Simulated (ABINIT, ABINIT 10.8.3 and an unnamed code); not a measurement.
**Do two plane-wave codes agree on RbBr (Fm-3m)?**

Wanted: a cross-check of GW on RbBr (Fm-3m) between programs and kinds of potentials.

Program: ABINIT 10.8.3 and the unnamed code. Level of theory: PBE and many-body steps on it, plane waves. Results are calculated unless marked as measured.

The database entry behind the starting cell differs from later determinations by our own check (about 0.5 % short), so it need not match the best structure at ambient conditions.

## 1. Starting point

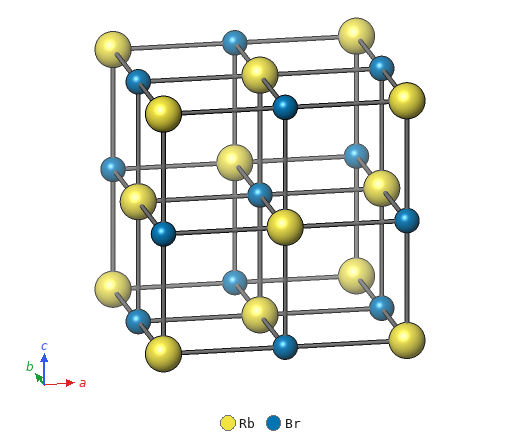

The cell as given, slightly off an axis (rubidium yellow, bromine blue). This picture shows the conventional cell, with its axes. Some periodic images of atoms are drawn too.

Coordinates:

```cif
data_structure
_symmetry_space_group_name_H-M 'Fm-3m'
_symmetry_Int_Tables_number 225
_cell_length_a 6.8540
_cell_length_b 6.8540
_cell_length_c 6.8540
_cell_angle_alpha 90.000
_cell_angle_beta 90.000
_cell_angle_gamma 90.000
_cell_volume 321.98
loop_
_atom_site_label
_atom_site_type_symbol
_atom_site_symmetry_multiplicity
_atom_site_Wyckoff_symbol
_atom_site_fract_x
_atom_site_fract_y
_atom_site_fract_z
_atom_site_occupancy
Rb1 Rb 4 a 0.00000 0.00000 0.00000 1
Br1 Br 4 b 0.50000 0.00000 0.00000 1
```

The cell and positions come from the Crystallography Open Database and are kept as given unless a step says otherwise.

## 2. Empty states on the mesh, 4×4×4 mesh, 1478 bands

This step: ABINIT 10.8.3; DFT, PBE, plane waves, norm-conserving pseudopotentials.

The sums over transitions need many empty states on a uniform mesh; this step solves for them.

The input, run.abi:

```
acell 3*1.0 Angstrom
rprim 
  0.000000000000 3.427000000000 3.427000000000
  3.427000000000 0.000000000000 3.427000000000
  3.427000000000 3.427000000000 -0.000000000000
ntypat 2
znucl 37 35
natom 2
typat 1 2
xred 
  0.000000000000 0.000000000000 0.000000000000
  0.500000000000 0.500000000000 0.500000000000
pp_dirpath "pseudos"
pseudos "Rb.upf, Br.upf"
ecut 19
ngkpt 4 4 4
nshiftk 1
shiftk 0 0 0
kptopt 1
chksymbreak 0
irdden 1
istwfk *1
nband 1478
prtvol 0
optdriver 6
gwr_task "HDIAGO"
paral_kgb 0
occopt 1
indata_prefix "in"
outdata_prefix "out"
tmpdata_prefix "tmp"
```

Command:

```bash
$ OMP_NUM_THREADS=1 mpirun -n 4 abinit run.abi > log
```

The program printed:

```text
.Version 10.8.3 of ABINIT. v10.8.2 released Aug 2026.

 Symmetries : space group Fm -3 m (#225); Bravais cF (face-center cubic)
[... echo of the input left out ...]
== DATASET  1 ==================================================================
-   mpi_nproc: 4, omp_nthreads: 1 (-1 if OMP is not activated)

--- !DatasetInfo
iteration_state: {dtset: 1, }
dimensions: {natom: 2, nkpt: 8, mband: 1478, nsppol: 1, nspinor: 1, nspden: 1, mpw: 2180, }
cutoff_energies: {ecut:  19.0, pawecutdg:  -1.0, }
[...]
Direct band gap semiconductor
 Fundamental gap:     4.364 (eV)
   VBM:    -1.042 (eV) at k: [ 0.0000E+00,  0.0000E+00,  0.0000E+00]
   CBM:     3.322 (eV) at k: [ 0.0000E+00,  0.0000E+00,  0.0000E+00]
 Direct gap:         4.364 (eV) at k: [ 0.0000E+00,  0.0000E+00,  0.0000E+00]

== END DATASET(S) ==============================================================
================================================================================

 -outvars: echo values of variables after computation  --------
           etotal      0.0000000000E+00
            nband        1478
             nkpt           8
          spgroup         225
 [... the other variables as echoed above ...]

 Calculation completed.
```

Elapsed: 27 s, on 4 MPI ranks of Arm Neoverse V1, shared host; peak memory 1.4 GiB; 1.8 min of CPU time.

Numbers from this step:

| Property | Result |
| --- | --- |
| gap | 4.364 eV |
| k of the valence top | 0, 0, 0 |
| k of the conduction bottom | 0, 0, 0 |
| least direct gap | 4.364 eV |
| k points computed | 8 |
| lowest point of the top converged band, above the valence top | 394.4428 eV |

On this mesh the gap is 4.364 eV.

The density comes from a self-consistent run that is not shown.

## 3. Screening, 4×4×4 mesh, 604 bands, screening to 283 eV

The RPA dielectric matrix is built and inverted for each q.

This step: RPA screening on PBE, plane waves, norm-conserving pseudopotentials.

Edit run.abi of step 2 so:

```diff
@@ -20,10 +20,11 @@
 chksymbreak 0
-irdden 1
 istwfk *1
-nband 1478
-prtvol 0
-optdriver 6
-gwr_task "HDIAGO"
-paral_kgb 0
 occopt 1
+irdwfk 1
+optdriver 3
+nband 604
+ecuteps 10.4
+inclvkb 2
+awtr 1
+symchi 1
 indata_prefix "in"
```

The program printed:

```text
.Version 10.8.3 of ABINIT. v10.8.2 released Aug 2026.

 Symmetries : space group Fm -3 m (#225); Bravais cF (face-center cubic)
[... echo of the input left out ...]
== DATASET  1 ==================================================================
-   mpi_nproc: 4, omp_nthreads: 1 (-1 if OMP is not activated)

--- !DatasetInfo
iteration_state: {dtset: 1, }
dimensions: {natom: 2, nkpt: 8, mband: 604, nsppol: 1, nspinor: 1, nspden: 1, mpw: 2180, }
cutoff_energies: {ecut:  19.0, pawecutdg:  -1.0, }
electrons: {nelect:   1.60000000E+01, charge:   0.00000000E+00, occopt:   1.00000000E+00, tsmear:   1.00000000E-02, }

 SCREENING: Calculation of the susceptibility and dielectric matrices

 Based on a program developped by R.W. Godby, V. Olevano, G. Onida, and L. Reining.
 Incorporated in ABINIT by V. Olevano, G.-M. Rignanese, and M. Torrent.
.Using double precision arithmetic ; gwpc =  8

[... cell and pseudopotentials left out ...]
--------------------------------------------------------------------------------

 ==== K-mesh for the wavefunctions ====
 Number of points in the irreducible wedge :     8
[... list of points left out ...]
 Together with 48 symmetry operations and time-reversal symmetry
 yields    64 points in the full Brillouin Zone.

 ==== Q-mesh for the screening function ====
 Number of points in the irreducible wedge :     8
[... list of points left out ...]
 Together with 48 symmetry operations and time-reversal symmetry
 yields    64 points in the full Brillouin Zone.

 setmesh: FFT mesh size selected  =    32x   32x   32
          total number of points  =        32768

 vcoul_init : cutoff-mode = AUXILIARY_FUNCTION
 q-points for optical limit:   1
     1)      0.000010    0.000020    0.000030

- screening: taking advantage of time-reversal symmetry
- Maximum band index for partially occupied states nbvw = 8
- Remaining bands to be divided among processors   nbcw = 596
- Number of bands treated by each node ~149

 Number of electrons calculated from density =   16.0000; Expected =   16.0000
 average of density, n =  0.029454
 r_s =    2.0087
 omega_plasma =   16.5551 [eV]

 calculating chi0 at frequencies [eV] :
  1    0.000000E+00    0.000000E+00
  2    0.000000E+00    1.655507E+01

--------------------------------------------------------------------------------
  q-point number  1        q = ( 0.000000, 0.000000, 0.000000) [r.l.u.]
--------------------------------------------------------------------------------
[... chi0 elements left out ...]
 For q-point:  0.000010 0.000020 0.000030
  dielectric constant =   2.3653
  dielectric constant without local fields =   2.8438

  Average fulfillment of the sum rule on Im[epsilon] for q-point    1 :     99.29  [%]
[... wings left out ...]
  q-point number  2        q = ( 0.250000, 0.000000, 0.000000) [r.l.u.]
--------------------------------------------------------------------------------
[... chi0 elements left out ...]
  Average fulfillment of the sum rule on Im[epsilon] for q-point    2 :    100.95  [%]

 [... 6 further q-points ...]
```

Wall time 9.1 min (4 MPI ranks); peak memory 3.3 GiB; 36 min of CPU time.

This step gave:

* ε∞ with local fields, on this mesh, along the program's q direction: 2.365
* the same without local fields: 2.844
* plasma frequency: 16.56 eV
* plane waves in the screening matrix: 893

Local fields lower ε∞ by 17 %.

## 4. ABINIT, norm-conserving, Godby-Needs plasmon pole

The self-energy is evaluated for the states that the input lists, and the levels follow from it, in one-shot runs by the linearised quasiparticle equation.

This step: G0W0 on PBE, plane waves, norm-conserving pseudopotentials.

Edit run.abi of step 3 so:

```diff
@@ -23,8 +23,15 @@
 irdwfk 1
-optdriver 3
+optdriver 4
 nband 604
+gwcalctyp 0
+ecutsigx 19
+symsigma 1
+nkptgw 1
+kptgw 
+  0.0000000000 0.0000000000 0.0000000000
+bdgw 
+  6 12
 ecuteps 10.4
-inclvkb 2
-awtr 1
-symchi 1
+irdscr 1
+ppmodel 1
 indata_prefix "in"
```

The program printed:

```text
.Version 10.8.3 of ABINIT. v10.8.2 released Aug 2026.

 Symmetries : space group Fm -3 m (#225); Bravais cF (face-center cubic)
[... echo of the input left out ...]
== DATASET  1 ==================================================================
-   mpi_nproc: 4, omp_nthreads: 1 (-1 if OMP is not activated)

--- !DatasetInfo
iteration_state: {dtset: 1, }
dimensions: {natom: 2, nkpt: 8, mband: 604, nsppol: 1, nspinor: 1, nspden: 1, mpw: 2180, }
cutoff_energies: {ecut:  19.0, pawecutdg:  -1.0, }
electrons: {nelect:   1.60000000E+01, charge:   0.00000000E+00, occopt:   1.00000000E+00, tsmear:   1.00000000E-02, }

 SIGMA: Calculation of the GW corrections

 Based on a program developped by R.W. Godby, V. Olevano, G. Onida, and L. Reining.
 Incorporated in ABINIT by V. Olevano, G.-M. Rignanese, and M. Torrent.
.Using double precision arithmetic ; gwpc =  8

[... cell and pseudopotentials left out ...]
--------------------------------------------------------------------------------

 ==== K-mesh for the wavefunctions ====
 Number of points in the irreducible wedge :     8
[... list of points left out ...]
 Together with 48 symmetry operations and time-reversal symmetry
 yields    64 points in the full Brillouin Zone.

 ==== Q-mesh for screening function ====
 Number of points in the irreducible wedge :     8
[... list of points left out ...]
 Together with 48 symmetry operations and time-reversal symmetry
 yields    64 points in the full Brillouin Zone.

 vcoul_init : cutoff-mode = AUXILIARY_FUNCTION
 q-points for optical limit:   1
     1)      0.000010    0.000020    0.000030
 setmesh: FFT mesh size selected  =    36x   36x   36
          total number of points  =        46656

 Number of electrons calculated from density =   16.0000; Expected =   16.0000
 average of density, n =  0.029454
 r_s =    2.0087
 omega_plasma =   16.5551 [eV]

 === KS Band Gaps ===
  >>>> For spin  1
   Minimum direct gap =   4.3636 [eV], located at k-point      :   0.0000  0.0000  0.0000
   Fundamental gap    =   4.3636 [eV], Top of valence bands at :   0.0000  0.0000  0.0000
                                       Bottom of conduction at :   0.0000  0.0000  0.0000
 SIGMA fundamental parameters:
 PLASMON POLE MODEL  1
 number of plane-waves for SigmaX                 2109
 number of plane-waves for SigmaC and W            893
 number of plane-waves for wavefunctions          2109
 number of bands                                   604
 number of independent spin polarizations            1
 number of spinorial components                      1
 number of k-points in IBZ                           8
 number of q-points in IBZ                           8
 number of symmetry operations                      48
 number of k-points in BZ                           64
 number of q-points in BZ                           64
 number of frequencies for dSigma/dE                 9
 frequency step for dSigma/dE [eV]                0.25
 number of omega for Sigma on real axis              0
 max omega for Sigma on real axis  [eV]           0.00
 zcut for avoiding poles [eV]                     0.10

 EPSILON^-1 parameters (SCR file):
 dimension of the eps^-1 matrix on file            893
 dimension of the eps^-1 matrix used               893
 number of plane-waves for wavefunctions          2109
 number of bands                                   604
 number of q-points in IBZ                           8
 number of frequencies                               2
 number of real frequencies                          1
 number of imag frequencies                          1

 matrix elements of self-energy operator (all in [eV])

 Perturbative Calculation

--- !SelfEnergy_ee
iteration_state: {dtset: 1, }
kpoint     : [   0.000,    0.000,    0.000, ]
spin       : 1
KS_gap     :    4.364
QP_gap     :    6.888
Delta_QP_KS:    2.524
data: !SigmaeeData |
     Band     E0 <VxcDFT>   SigX SigC(E0)      Z dSigC/dE  Sig(E)    E-E0       E
        6  -1.042 -12.668 -16.491   1.353   0.811  -0.233 -14.672  -2.003  -3.045
        7  -1.042 -12.668 -16.491   1.353   0.811  -0.233 -14.672  -2.003  -3.045
        8  -1.042 -12.668 -16.491   1.353   0.811  -0.233 -14.672  -2.003  -3.045
        9   3.322  -6.375  -2.894  -2.880   0.867  -0.153  -5.854   0.521   3.843
       10   6.243  -7.381  -3.248  -3.002   0.862  -0.160  -6.406   0.974   7.218
       11   6.243  -7.381  -3.248  -3.002   0.862  -0.160  -6.406   0.974   7.218
       12   6.243  -7.381  -3.248  -3.002   0.862  -0.160  -6.406   0.974   7.218

== END DATASET(S) ==============================================================
================================================================================

 -outvars: echo values of variables after computation  --------
           etotal      0.0000000000E+00
            nband         604
             nkpt           8
          spgroup         225
 [... the other variables as echoed above ...]

 Calculation completed.
```

Run time: 5.1 min. Hardware: 4 MPI ranks; peak memory 4.5 GiB; 20 min of CPU time.

Numbers from this step:

```
G0W0 gap on the points computed              : 6.888 eV
starting gap on the mesh                     : 4.364 eV
k of the valence top                         : 0, 0, 0
k of the conduction bottom                   : 0, 0, 0
Z at the valence top                         : 0.811
Z at the conduction bottom                   : 0.867
least direct G0W0 gap on the computed points : 6.888 eV
```

The gap on the mesh goes from 4.36 eV to 6.89 eV, a correction of +2.52 eV.

## 5. Screening, 4×4×4 mesh, 604 bands, screening to 283 eV

This step: RPA screening on PBE, plane waves, norm-conserving pseudopotentials.

Edit run.abi of step 4 so:

```diff
@@ -23,15 +23,14 @@
 irdwfk 1
-optdriver 4
+optdriver 3
 nband 604
-gwcalctyp 0
-ecutsigx 19
-symsigma 1
-nkptgw 1
-kptgw 
-  0.0000000000 0.0000000000 0.0000000000
-bdgw 
-  6 12
 ecuteps 10.4
-irdscr 1
-ppmodel 1
+inclvkb 2
+awtr 1
+symchi 1
+gwcalctyp 2
+nfreqre 16
+freqremax 40 eV
+nfreqim 8
+spmeth 1
+nomegasf 120
 indata_prefix "in"
```

The program printed:

```text
.Version 10.8.3 of ABINIT. v10.8.2 released Aug 2026.

 Symmetries : space group Fm -3 m (#225); Bravais cF (face-center cubic)
[... echo of the input left out ...]
== DATASET  1 ==================================================================
-   mpi_nproc: 4, omp_nthreads: 1 (-1 if OMP is not activated)

--- !DatasetInfo
iteration_state: {dtset: 1, }
dimensions: {natom: 2, nkpt: 8, mband: 604, nsppol: 1, nspinor: 1, nspden: 1, mpw: 2180, }
cutoff_energies: {ecut:  19.0, pawecutdg:  -1.0, }
electrons: {nelect:   1.60000000E+01, charge:   0.00000000E+00, occopt:   1.00000000E+00, tsmear:   1.00000000E-02, }

 SCREENING: Calculation of the susceptibility and dielectric matrices

 Based on a program developped by R.W. Godby, V. Olevano, G. Onida, and L. Reining.
 Incorporated in ABINIT by V. Olevano, G.-M. Rignanese, and M. Torrent.
.Using double precision arithmetic ; gwpc =  8

[... cell and pseudopotentials left out ...]
--------------------------------------------------------------------------------

 ==== K-mesh for the wavefunctions ====
 Number of points in the irreducible wedge :     8
[... list of points left out ...]
 Together with 48 symmetry operations and time-reversal symmetry
 yields    64 points in the full Brillouin Zone.

 ==== Q-mesh for the screening function ====
 Number of points in the irreducible wedge :     8
[... list of points left out ...]
 Together with 48 symmetry operations and time-reversal symmetry
 yields    64 points in the full Brillouin Zone.

 setmesh: FFT mesh size selected  =    32x   32x   32
          total number of points  =        32768

 vcoul_init : cutoff-mode = AUXILIARY_FUNCTION
 q-points for optical limit:   1
     1)      0.000010    0.000020    0.000030

- screening: taking advantage of time-reversal symmetry
- Maximum band index for partially occupied states nbvw = 8
- Remaining bands to be divided among processors   nbcw = 596
- Number of bands treated by each node ~149

 Number of electrons calculated from density =   16.0000; Expected =   16.0000
 average of density, n =  0.029454
 r_s =    2.0087
 omega_plasma =   16.5551 [eV]

 calculating chi0 at frequencies [eV] :
  1    0.000000E+00    0.000000E+00
  2    2.666667E+00    0.000000E+00
  3    5.333333E+00    0.000000E+00
[...]
23    0.000000E+00    4.216289E+01
 24    0.000000E+00    5.936581E+01

--------------------------------------------------------------------------------
  q-point number  1        q = ( 0.000000, 0.000000, 0.000000) [r.l.u.]
--------------------------------------------------------------------------------
[... chi0 elements left out ...]
  [... further frequencies ...]

 No. of calculated frequencies >  15, stop printing
 For q-point:  0.000010 0.000020 0.000030
  dielectric constant =   2.3941
  dielectric constant without local fields =   2.8846

  Average fulfillment of the sum rule on Im[epsilon] for q-point    1 :     99.30  [%]
[... wings left out ...]
  q-point number  2        q = ( 0.250000, 0.000000, 0.000000) [r.l.u.]
--------------------------------------------------------------------------------
[... chi0 elements left out ...]
  [... further frequencies ...]

 No. of calculated frequencies >  15, stop printing
  Average fulfillment of the sum rule on Im[epsilon] for q-point    2 :    100.96  [%]

 [... 6 further q-points ...]
```

Wall time 35 min (4 MPI ranks); peak memory 6.3 GiB.

Numbers from this step:

| Property | Result |
| --- | --- |
| ε∞ with local fields, on this mesh, along the program's q direction | 2.394 |
| the same without local fields | 2.885 |
| plasma frequency | 16.56 eV |
| plane waves in the screening matrix | 893 |

(Continued in part 2 of 2.)

[Paths, hosts, dates, memory and timing lines, banners, echoed tables and standing remarks are left out of the program output.]

[Logs are printed without paths, hosts, clocks, repeated set-up lines and the standing remarks that a program may print on its own settings, such as how far it seeks lower states.]

[Runs of the session that timed out or met a known fault of the program may be left out.]

[Hosts, paths, dates, database ids (printed as entryN), source tags and the programs' standing remarks are cut or masked in the printed files.]

[G0W0 gaps are taken among the corrected bands and points alone; a level outside them can change the order at an edge.]

[Where the unnamed code stands beside ABINIT at settings called matched, ABINIT's density can come from a denser mesh and the files from another edition; pairs whose starting gaps differed by over 0.03 eV were left out, so agreement reads better than it is.]
